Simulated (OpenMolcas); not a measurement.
Multiconfigurational calculation for Ni²⁺

Ni²⁺, among 4 point charges of −2 e at 1.97 Å, square (D4h), whose field is part of the energies. Computed at this level: state-averaged SS-CASPT2, IPEA shift 0.25, imaginary shift 0.1 hartree, closed shells 3s 3p correlated, active space 8 electrons in the shell 3d, basis ANO-RCC-VDZP, DKH2 scalar Hamiltonian, spin-orbit coupling by RASSI with atomic mean-field integrals (OpenMolcas).

The input:
```
&GATEWAY
Coord
1

Ni 0.0 0.0 0.0
Basis=ANO-RCC-VDZP
Group=XYZ
NoMove
AngMom=0.0 0.0 0.0
AMFI
XField
2 Angstrom 0
1.970000 0.000000 0.000000 -2.000000
0.000000 1.970000 0.000000 -2.000000
&SEWARD
&RASSCF
FileOrb=start.orb
Symmetry=1
Spin=3
nActEl=8 0 0
Inactive=3 6
Ras2=5 0
CIRoot=10 10 1
SDav=10
CIMx=300
Iter=120 100
PrWF=0.3
OrbListing=Nothing
MaxOrb=0
>>> COPY $Project.JobIph JOB001
&RASSCF
FileOrb=start.orb
Symmetry=1
Spin=1
nActEl=8 0 0
Inactive=3 6
Ras2=5 0
CIRoot=15 15 1
SDav=15
CIMx=300
Iter=120 100
PrWF=0.3
OrbListing=Nothing
MaxOrb=0
>>> COPY $Project.JobIph JOB002
&RASSI
NrOfJobIphs=2 10 15
1 2 3 4 5 6 7 8 9 10
1 2 3 4 5 6 7 8 9 10 11 12 13 14 15
IphNames
JOB001
JOB002
EJob
SpinOrbit
DIPRint=1.0
SOCoupling=1000.0
Subsets=2
Property=9
'ANGMOM' 1 'ANGMOM' 2 'ANGMOM' 3 'MLTPL  1' 1 'MLTPL  1' 2 'MLTPL  1' 3
'AMFI' 1 'AMFI' 2 'AMFI' 3
SOProperty=3
'ANGMOM' 1 'ANGMOM' 2 'ANGMOM' 3
>>> COPY JOB001 $Project.JobIph
&CASPT2
Multistate=10 1 2 3 4 5 6 7 8 9 10
NoMult
Frozen=2 3
IPEA=0.25
Imaginary=0.1
MaxIter=60
WThr=0.0 0.3 0.05
PrWF=0.5
NoMix
>>> COPY JOB002 $Project.JobIph
&CASPT2
Multistate=15 1 2 3 4 5 6 7 8 9 10 11 12 13 14 15
NoMult
Frozen=2 3
IPEA=0.25
Imaginary=0.1
MaxIter=60
WThr=0.0 0.3 0.05
PrWF=0.5
NoMix
```

The file start.orb holds starting orbitals from an earlier step. A driver script formed the levels outside the program, from RASSI's spin-orbit matrix and the CASPT2 energies (for multi-state variants, the effective Hamiltonian), averaged over the components of each term or state. The log and the time are those of the CASPT2 step.

Hardware: 1 thread of Arm Neoverse V2, 24 GiB of memory available, shared host.

Command:
```bash
OMP_NUM_THREADS=1 MOLCAS_MEM=1689 MOLCAS_PROJECT=a pymolcas a.inp > a.log  # once for each step of the input, in one work folder
```

Output (extracts):
```
--- CASPT2 ---
Orbital specifications:
      -----------------------

      Symmetry species                           1   2
                                                ag  au
      Frozen orbitals                            2   3
      Inactive orbitals                          1   3
      Active orbitals                            5   0
      Secondary orbitals                         7  13
      Deleted orbitals                           0   0
      Number of basis functions                 15  19
Type of calculation                        SS-CASPT2
      Fock operator                              state-specific
      IPEA shift                                 0.25
      Real shift                                 0.00
      Imaginary shift                            0.10
      The input orbitals will be transformed to quasi-canonical
Reference energy:       -1522.5302452513
      E2 (Non-variational):      -0.4760846800
      Shift correction:          -0.0001512836
      E2 (Variational):          -0.4762359635
      Total energy:           -1523.0064812148
      Residual norm:              0.0000006283
      Reference weight:           0.93028
      Contributions to the CASPT2 correlation energy
      Active & Virtual Only:         -0.2401380528
      One Inactive Excited:          -0.1812066273
      Two Inactive Excited:          -0.0547399999
Reference energy:       -1522.5302452513
      E2 (Non-variational):      -0.4760846791
      Shift correction:          -0.0001512836
      E2 (Variational):          -0.4762359627
      Total energy:           -1523.0064812140
      Residual norm:              0.0000006283
      Reference weight:           0.93028
      Contributions to the CASPT2 correlation energy
      Active & Virtual Only:         -0.2401380520
      One Inactive Excited:          -0.1812066272
      Two Inactive Excited:          -0.0547399999
::    CASPT2 Root  1     Total energy:  -1523.00648121
::    CASPT2 Root  2     Total energy:  -1523.00648121
::    CASPT2 Root  3     Total energy:  -1523.00710817
::    CASPT2 Root  4     Total energy:  -1522.98381838
::    CASPT2 Root  5     Total energy:  -1522.97871112
::    CASPT2 Root  6     Total energy:  -1522.97871112
::    CASPT2 Root  7     Total energy:  -1522.96029850
::    CASPT2 Root  8     Total energy:  -1522.91646060
::    CASPT2 Root  9     Total energy:  -1522.86074549
::    CASPT2 Root 10     Total energy:  -1522.86074549
--- CASPT2 ---
Orbital specifications:
      -----------------------

      Symmetry species                           1   2
                                                ag  au
      Frozen orbitals                            2   3
      Inactive orbitals                          1   3
      Active orbitals                            5   0
      Secondary orbitals                         7  13
      Deleted orbitals                           0   0
      Number of basis functions                 15  19
Type of calculation                        SS-CASPT2
      Fock operator                              state-specific
      IPEA shift                                 0.25
      Real shift                                 0.00
      Imaginary shift                            0.10
      The input orbitals will be transformed to quasi-canonical
Reference energy:       -1522.4789805903
      E2 (Non-variational):      -0.4832011073
      Shift correction:          -0.0001474530
      E2 (Variational):          -0.4833485603
      Total energy:           -1522.9623291506
      Residual norm:              0.0000003556
      Reference weight:           0.93032
      Contributions to the CASPT2 correlation energy
      Active & Virtual Only:         -0.2441763590
      One Inactive Excited:          -0.1804850761
      Two Inactive Excited:          -0.0585396722
Reference energy:       -1522.4610946533
      E2 (Non-variational):      -0.4848291052
      Shift correction:          -0.0001507163
      E2 (Variational):          -0.4849798215
      Total energy:           -1522.9460744748
      Residual norm:              0.0000003242
      Reference weight:           0.92937
      Contributions to the CASPT2 correlation energy
      Active & Virtual Only:         -0.2442589489
      One Inactive Excited:          -0.1864605903
      Two Inactive Excited:          -0.0541095660
::    CASPT2 Root  1     Total energy:  -1522.96232915
::    CASPT2 Root  2     Total energy:  -1522.94607447
::    CASPT2 Root  3     Total energy:  -1522.94044092
::    CASPT2 Root  4     Total energy:  -1522.94044092
::    CASPT2 Root  5     Total energy:  -1522.92472352
::    CASPT2 Root  6     Total energy:  -1522.91364488
::    CASPT2 Root  7     Total energy:  -1522.89729123
::    CASPT2 Root  8     Total energy:  -1522.89405349
::    CASPT2 Root  9     Total energy:  -1522.89405349
::    CASPT2 Root 10     Total energy:  -1522.85077182
::    CASPT2 Root 11     Total energy:  -1522.84891375
::    CASPT2 Root 12     Total energy:  -1522.82100957
::    CASPT2 Root 13     Total energy:  -1522.82100956
::    CASPT2 Root 14     Total energy:  -1522.81416589
::    CASPT2 Root 15     Total energy:  -1522.72727346
```

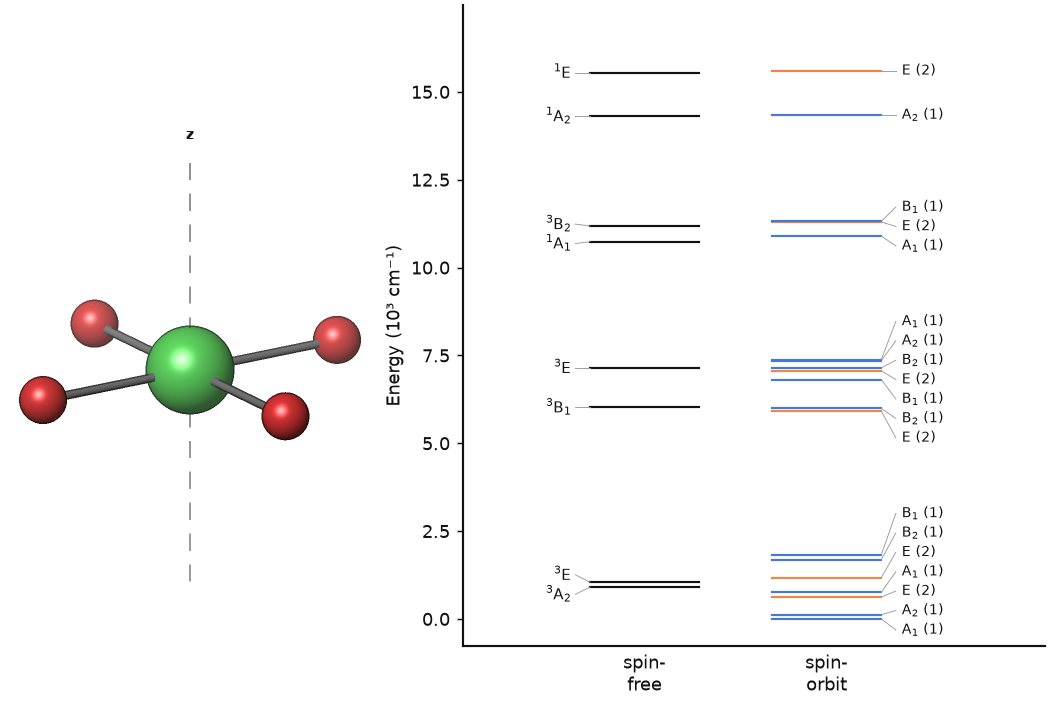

*Ni²⁺ (3d⁸) among 4 point charges of −2 e at 1.97 Å, arranged as: square (D4h), with its levels. Labels give the representation in O, Td, D4 or D3 as the site allows (double group for half-integer spin) where it could be assigned and, in brackets, the degeneracy; spin-free states, where drawn, share the zero of the spin-orbit levels.*

The ground level is A₁, non-degenerate, 100 % from states of spin multiplicity 3. The next level lies at 120 cm⁻¹ (A₂). The lowest spin-free state is ³A₂; of the same spin there follow at 138 cm⁻¹ (³E), 5,110 cm⁻¹ (³B₁) and 6,230 cm⁻¹ (³E) above it.

Summary:

| quantity | value |
| --- | --- |
| outcome | converged |
| energy of the lowest spin-free term | −1523.00711 hartree |
| energy of the lowest spin-orbit level | −1523.01125 hartree |
| CASPT2 correlation energy | −0.4769 hartree |
| largest spread among components of a term | 0.0 cm⁻¹ |
| lowest reference weight | 0.924 |
| wall time | 1.5 s |
| peak memory | 0.35 GiB |

Notes:

Limits: point charges lack covalency, field too small at true ligand charges.
